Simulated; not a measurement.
# AlClFHZn: one molecule under many settings

Aim: run AlClFHZn under a spread of inputs, and see what each costs and gives.

Computed with an electronic-structure code, Gaussian basis. Level: the settings change from run to run.

### 1 The molecule

The structure was relaxed beforehand with PBE0-D4 in a triple-zeta def2 set.

5 atoms, charge 0, spin multiplicity 1.

Atoms are counted from 1 here; the program's logs count them from 0.

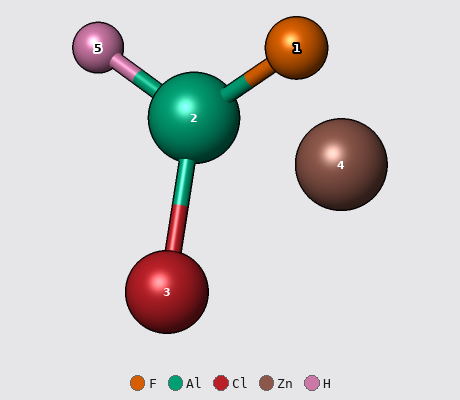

The geometry (fluorine orange, aluminium teal, chlorine red, zinc brown, hydrogen pink); atoms are numbered from 1 in the order of the file.

### 2 wB97/STO-3G

Options: coordinates scaled by 1.12, high accuracy.

File in.yaml:

```yaml
crystal:
  periodic: [false, false, false]
  atoms:
    - {symbol: F, position_ang: [0.623517, 0.848316, 1.654640]}
    - {symbol: Al, position_ang: [-0.069248, -0.335051, 0.413266]}
    - {symbol: Cl, position_ang: [1.468379, -1.741990, -0.680259]}
    - {symbol: Zn, position_ang: [-0.185259, 1.879612, -1.886604]}
    - {symbol: H, position_ang: [-1.781613, -0.733430, 0.452587]}
basis:
  gaussian: {orbitals: STO-3G}
hamiltonian: {xc: {name: wB97}}
accuracy: high
output: {forces: true}
```

Launch:

```
> dft run in.yaml --threads 2 --pin off --events-out ev --progress --plain --max-ram 4352MiB
```

Output:

```text
Functional definition: wB97
  name "wB97"
  cite "Chai & Head-Gordon, J. Chem. Phys. 128, 084106 (2008) doi:10.1063/1.2834918"
  cite "Becke, J. Chem. Phys. 107, 8554 (1997) doi:10.1063/1.475007"
  parameter omega = 0.4/bohr
  parameter cx1 = 1.13116
  parameter cx2 = -2.74915
  parameter cx3 = 12.0900
  parameter cx4 = -5.71642
  parameter css1 = -2.55352
  parameter css2 = 11.8926
  parameter css3 = -26.9452
  parameter css4 = 17.0927
  parameter cos1 = 3.99051
  parameter cos2 = -17.0066
  parameter cos3 = 1.07292
  parameter cos4 = 8.88211
  # The coefficients of nought are those of the uniform gas.
  exchange = spin_sum(e_x_unif_sr(omega)*poly(b97_u_x, 1, cx1, cx2, cx3, cx4)) + exact_x_lr(omega)
  correlation = spin_sum(e_c_pw_same_spin*poly(b97_u_same, 1, css1, css2, css3, css4))
      + integral(e_c_pw_opposite_spin*poly(b97_u_opposite, 1, cos1, cos2, cos3, cos4))
678 factors; integrals over basis functions are off by at most 1.5e-7 eV
283 factors; integrals over basis functions are off by at most 1.1e-8 eV
mean field evaluation 1: about -68596.2343 eV, gradient 1.9e2 eV
mean field evaluation 2: about -68968.9680 eV, gradient 1.2e2 eV
mean field evaluation 4: about -69418.6541 eV, gradient 5.4e1 eV
mean field evaluation 8: about -69418.6545 eV, gradient 5.4e1 eV
mean field evaluation 16: about -69451.4776 eV, gradient 9.1e-1 eV
mean field evaluation 32: about -69451.3600 eV, gradient 6.7e-2 eV
mean field evaluation 64: about -69451.6136 eV, gradient 1.0e-1 eV
mean field evaluation 96: about -69451.3680 eV, gradient 6.6e-1 eV
mean field evaluation 128: about -69451.5797 eV, gradient 3.1e0 eV
mean field evaluation 160: about -69451.3455 eV, gradient 2.1e0 eV
mean field evaluation 192: about -69451.3204 eV, gradient 3.4e0 eV
mean field evaluation 224: about -69451.3550 eV, gradient 3.2e-1 eV
mean field -69451.35977814 eV, -2552.2903960242 hartree, gradient 2.4e-8 eV, S^2 0.000000; 6 other end points of the search recorded, 0 dependent functions left out
the calculation of the forces begins
reference -69451.35977752 eV, -2552.2903960016 hartree; 35, 35 occupied and 7, 7 virtual orbitals, 678 factors
Total energy: -69451.35977752 eV, -2552.2903960016 hartree
Atom 0 at     0.623517     0.848316     1.654640 Å, force    -1.822988    -3.512409    -3.601639 eV/Å
Atom 1 at    -0.069248    -0.335051     0.413266 Å, force    -0.034499     1.831443     1.123556 eV/Å
Atom 2 at     1.468379    -1.741990    -0.680259 Å, force    -2.203491     2.040950     1.574344 eV/Å
Atom 3 at    -0.185259     1.879612    -1.886604 Å, force     0.094166    -1.096375     1.069837 eV/Å
Atom 4 at    -1.781613    -0.733430     0.452587 Å, force     3.966811     0.736391    -0.166098 eV/Å
Dipole moment:    -0.588772     0.903793    -0.222876 e Å
```

Wall time 6.2 min (2 threads of Arm Neoverse V2, shared host).

Largest force 5.351 eV/Å, dipole 5.29 D.

### 3 HF/def2-SVP

File in.yaml:

```yaml
crystal:
  periodic: [false, false, false]
  atoms:
    - {symbol: F, position_ang: [0.556712, 0.757425, 1.477357]}
    - {symbol: Al, position_ang: [-0.061828, -0.299153, 0.368988]}
    - {symbol: Cl, position_ang: [1.311053, -1.555348, -0.607374]}
    - {symbol: Zn, position_ang: [-0.165410, 1.678225, -1.684468]}
    - {symbol: H, position_ang: [-1.590726, -0.654849, 0.404096]}
basis:
  gaussian: {orbitals: def2-SVP}
hamiltonian: {xc: {name: HF}}
output: {forces: true}
```

The command is unchanged.

Output:

```text
Functional definition: HF
  name "HF"
  cite "Fock, Z. Phys. 61, 126 (1930) doi:10.1007/BF01340294"
  parent pbe
  exchange = exact_x
  correlation = 0
791 factors; integrals over basis functions are off by at most 9.7e-4 eV
mean field evaluation 1: about -70171.8681 eV, gradient 3.0e1 eV
mean field evaluation 2: about -70171.8941 eV, gradient 3.0e1 eV
mean field evaluation 4: about -70173.7506 eV, gradient 1.5e0 eV
mean field evaluation 8: about -70173.7680 eV, gradient 9.9e-2 eV
mean field -70173.76804654 eV, -2578.8384102219 hartree, gradient 5.1e-5 eV, S^2 0.000000; 0 other end points of the search recorded, 0 dependent functions left out
the calculation of the forces begins
reference -70173.76804654 eV, -2578.8384102219 hartree; 35, 35 occupied and 51, 51 virtual orbitals, 791 factors
Total energy: -70173.76804654 eV, -2578.8384102219 hartree
Atom 0 at     0.556712     0.757425     1.477357 Å, force     0.058322     0.036576     0.122299 eV/Å
Atom 1 at    -0.061828    -0.299153     0.368988 Å, force    -0.287973    -0.202890     0.160970 eV/Å
Atom 2 at     1.311053    -1.555348    -0.607374 Å, force     0.142395    -0.158995    -0.022741 eV/Å
Atom 3 at    -0.165410     1.678225    -1.684468 Å, force    -0.045316     0.308006    -0.294269 eV/Å
Atom 4 at    -1.590726    -0.654849     0.404096 Å, force     0.132572     0.017303     0.033740 eV/Å
Dipole moment:    -0.309830     0.494571    -0.591144 e Å
```

Run time: 0.65 s. Hardware: 2 threads of Arm Neoverse V2, shared host.

Largest force 0.428 eV/Å, dipole 3.99 D.

### 4 B97M-V/def2-TZVP

This run has atoms shaken by 0.03 Å.

File in.yaml:

```yaml
crystal:
  periodic: [false, false, false]
  atoms:
    - {symbol: F, position_ang: [0.516253, 0.668136, 1.461889]}
    - {symbol: Al, position_ang: [-0.045455, -0.320887, 0.383451]}
    - {symbol: Cl, position_ang: [1.285644, -1.542130, -0.584503]}
    - {symbol: Zn, position_ang: [-0.147903, 1.672408, -1.690989]}
    - {symbol: H, position_ang: [-1.680015, -0.618747, 0.409807]}
basis:
  gaussian: {orbitals: def2-TZVP}
hamiltonian: {xc: {name: B97M-V}}
output: {forces: true}
```

Same command.

Output:

```text
Functional definition: B97M-V
  name "B97M-V"
  cite "Mardirossian & Head-Gordon, J. Chem. Phys. 142, 074111 (2015) doi:10.1063/1.4907719"
  cite "Becke, J. Chem. Phys. 107, 8554 (1997) doi:10.1063/1.475007"
  cite "Vydrov & Van Voorhis, J. Chem. Phys. 133, 244103 (2010) doi:10.1063/1.3521275"
  # Of w^i u^j: cxij and so on, Table III.
  parameter cx00 = 1.000
  parameter cx01 = 1.308
  parameter cx02 = 1.901
  parameter cx10 = 0.416
  parameter cx11 = 3.070
  parameter css00 = 1.000
  parameter css02 = -1.855
  parameter css10 = -5.668
  parameter css32 = -20.497
  parameter css42 = -20.364
  parameter cos00 = 1.000
  parameter cos01 = 1.573
  parameter cos03 = -6.298
  parameter cos10 = 2.535
  parameter cos32 = -6.427
  parameter b = 6.0
  parameter c = 0.01
  gx(w, u) = cx00 + cx01*u + cx02*u^2 + (cx10 + cx11*u)*w
  gss(w, u) = css00 + css02*u^2 + css10*w + (css32*w^3 + css42*w^4)*u^2
  gos(w, u) = cos00 + cos01*u + cos03*u^3 + cos10*w + cos32*w^3*u^2
  exchange = spin_sum(e_x_unif_s*gx(b97_w, b97_u_x))
  correlation = spin_sum(e_c_pw_mod_same_spin*gss(b97_w, b97_u_same))
      + integral(e_c_pw_mod_opposite_spin*gos(b97_w_opposite, b97_u_opposite)) + vv10(b, c)
1175 factors; their error is unknown
mean field evaluation 1: about -70258.4259 eV, gradient 5.1e1 eV
mean field evaluation 2: about -70240.4789 eV, gradient 1.2e2 eV
mean field evaluation 4: about -70262.6699 eV, gradient 1.0e1 eV
mean field evaluation 8: about -70262.8195 eV, gradient 7.0e-2 eV
mean field evaluation 16: about -70262.8099 eV, gradient 2.7e-5 eV
mean field -70262.80986842 eV, -2582.1106368213 hartree, gradient 3.1e-6 eV, S^2 0.000000; 0 other end points of the search recorded, 0 dependent functions left out
the calculation of the forces begins
reference -70262.80993036 eV, -2582.1106390975 hartree; 35, 35 occupied and 124, 124 virtual orbitals, 1175 factors
Total energy: -70262.80993036 eV, -2582.1106390975 hartree
Atom 0 at     0.516253     0.668136     1.461889 Å, force     1.017463     1.712657     1.867171 eV/Å
Atom 1 at    -0.045455    -0.320887     0.383451 Å, force    -2.556575    -1.429774    -1.387087 eV/Å
Atom 2 at     1.285644    -1.542130    -0.584503 Å, force     0.469359    -0.487445    -0.352125 eV/Å
Atom 3 at    -0.147903     1.672408    -1.690989 Å, force    -0.013457     0.068413    -0.058631 eV/Å
Atom 4 at    -1.680015    -0.618747     0.409807 Å, force     1.083211     0.136149    -0.069328 eV/Å
Dipole moment:    -0.114112     0.352498    -0.416801 e Å
```

It took 9 s on 2 threads of Arm Neoverse V2, shared host.

Largest force 3.241 eV/Å, dipole 2.68 D.

### 5 PBE0-DH/def2-TZVPP

File in.yaml:

```yaml
crystal:
  periodic: [false, false, false]
  atoms:
    - {symbol: F, position_ang: [0.556712, 0.757425, 1.477357]}
    - {symbol: Al, position_ang: [-0.061828, -0.299153, 0.368988]}
    - {symbol: Cl, position_ang: [1.311053, -1.555348, -0.607374]}
    - {symbol: Zn, position_ang: [-0.165410, 1.678225, -1.684468]}
    - {symbol: H, position_ang: [-1.590726, -0.654849, 0.404096]}
basis:
  gaussian: {orbitals: def2-TZVPP}
hamiltonian: {xc: {name: PBE0-DH}}
output: {forces: true}
```

The command is unchanged.

Output:

```text
Functional definition: PBE0-DH
  name "PBE0-DH"
  cite "Brémond & Adamo, J. Chem. Phys. 135, 024106 (2011) doi:10.1063/1.3604569"
  cite "Perdew, Burke & Ernzerhof, Phys. Rev. Lett. 77, 3865 (1996) doi:10.1103/PhysRevLett.77.3865"
  parameter a = 1/2
  parameter c = 1/8
  exchange = (1 - a)*pbe_x + a*exact_x
  correlation = (1 - c)*pbe_c + c*(mp2_os + mp2_ss)
1236 factors; integrals over basis functions are off by at most 1.5e-3 eV
mean field evaluation 1: about -70251.6924 eV, gradient 3.8e1 eV
mean field evaluation 2: about -70251.7647 eV, gradient 3.8e1 eV
mean field evaluation 4: about -70254.1533 eV, gradient 3.8e0 eV
mean field evaluation 8: about -70254.1810 eV, gradient 9.0e-1 eV
mean field evaluation 16: about -70254.1817 eV, gradient 1.2e-4 eV
mean field -70254.18165461 eV, -2581.7935558122 hartree, gradient 1.4e-6 eV, S^2 0.000000; 0 other end points of the search recorded, 0 dependent functions left out
16 core orbitals not correlated, not the lowest: weight in the atoms' cores, before any rotation towards them, 1.000 or more for the frozen orbitals, at most 0.000 for the correlated occupied ones
reference -70254.18167567 eV, -2581.7935565861 hartree; 19, 19 occupied and 158, 158 virtual orbitals, 1236 factors
second order -43.02448518 eV of doubles, -0.00000000 eV of singles
the calculation of the forces begins
Total energy: -70259.55973631 eV, -2581.9911966695 hartree
Atom 0 at     0.556712     0.757425     1.477357 Å, force    -0.077016    -0.146816    -0.142878 eV/Å
Atom 1 at    -0.061828    -0.299153     0.368988 Å, force     0.042930     0.058858     0.113751 eV/Å
Atom 2 at     1.311053    -1.555348    -0.607374 Å, force    -0.060618     0.051516     0.050374 eV/Å
Atom 3 at    -0.165410     1.678225    -1.684468 Å, force    -0.003766     0.019719    -0.019822 eV/Å
Atom 4 at    -1.590726    -0.654849     0.404096 Å, force     0.098470     0.016723    -0.001425 eV/Å
Dipole moment:    -0.270163     0.436628    -0.521364 e Å
```

It took 15 s on 2 threads of Arm Neoverse V2, shared host; peak memory 0.62 GiB.

Largest force 0.219 eV/Å, dipole 3.51 D.

### 6 r2SCAN0/aug-pcseg-2

Set apart from the defaults: charge +1, multiplicity 2, coordinates scaled by 1.25.

File in.yaml:

```yaml
crystal:
  periodic: [false, false, false]
  atoms:
    - {symbol: F, position_ang: [0.695890, 0.946781, 1.846696]}
    - {symbol: Al, position_ang: [-0.077285, -0.373941, 0.461235]}
    - {symbol: Cl, position_ang: [1.638816, -1.944185, -0.759217]}
    - {symbol: Zn, position_ang: [-0.206763, 2.097781, -2.105585]}
    - {symbol: H, position_ang: [-1.988408, -0.818561, 0.505120]}
basis:
  gaussian: {orbitals: aug-pcseg-2}
total_charge: 1
magnetization: {spin_polarized: true, initial_magnetization: 1}
hamiltonian: {xc: {name: r2SCAN0}}
```

Launched as before.

Output:

```text
Functional definition: r2SCAN0
  name "r2SCAN0"
  cite "Bursch, Neugebauer, Ehlert & Grimme, J. Chem. Phys. 156, 134105 (2022) doi:10.1063/5.0086040"
  cite "Furness, Kaplan, Ning, Perdew & Sun, J. Phys. Chem. Lett. 11, 8208 (2020) doi:10.1021/acs.jpclett.0c02405"
  cite "Furness, Kaplan, Ning, Perdew & Sun, J. Phys. Chem. Lett. 11, 9248 (2020) doi:10.1021/acs.jpclett.0c03077"
  parent r2scan
  parameter a = 0.25
  parameter k0 = 0.174
  parameter k1 = 0.065
  parameter a1 = 4.9479
  exchange = (1 - a)*r2scan_x(k0 = k0, k1 = k1, a1 = a1) + a*exact_x
  correlation = r2scan_c
1531 factors; their error is unknown
mean field evaluation 1: about -70241.9823 eV, gradient 6.2e1 eV
mean field evaluation 2: about -69785.5043 eV, gradient 1.8e2 eV
mean field evaluation 4: about -70243.8289 eV, gradient 5.6e1 eV
mean field evaluation 8: about -70260.7774 eV, gradient 2.7e0 eV
mean field evaluation 16: about -70260.8843 eV, gradient 7.9e-2 eV
mean field evaluation 32: about -70261.1598 eV, gradient 1.0e-3 eV
mean field evaluation 64: about -70260.2029 eV, gradient 8.4e0 eV
mean field -70261.15978511 eV, -2582.0499973781 hartree, gradient 1.5e-5 eV, S^2 0.770183; 8 other end points of the search recorded, 0 dependent functions left out
reference -70261.15981491 eV, -2582.0499984732 hartree; 35, 34 occupied and 215, 216 virtual orbitals, 1531 factors
Total energy: -70261.15981491 eV, -2582.0499984732 hartree
```

Run time: 90 s. Hardware: 2 threads of Arm Neoverse V2, shared host; peak memory 1.5 GiB.

⟨S²⟩ 0.770.

(Continued in part 2 of 2.)
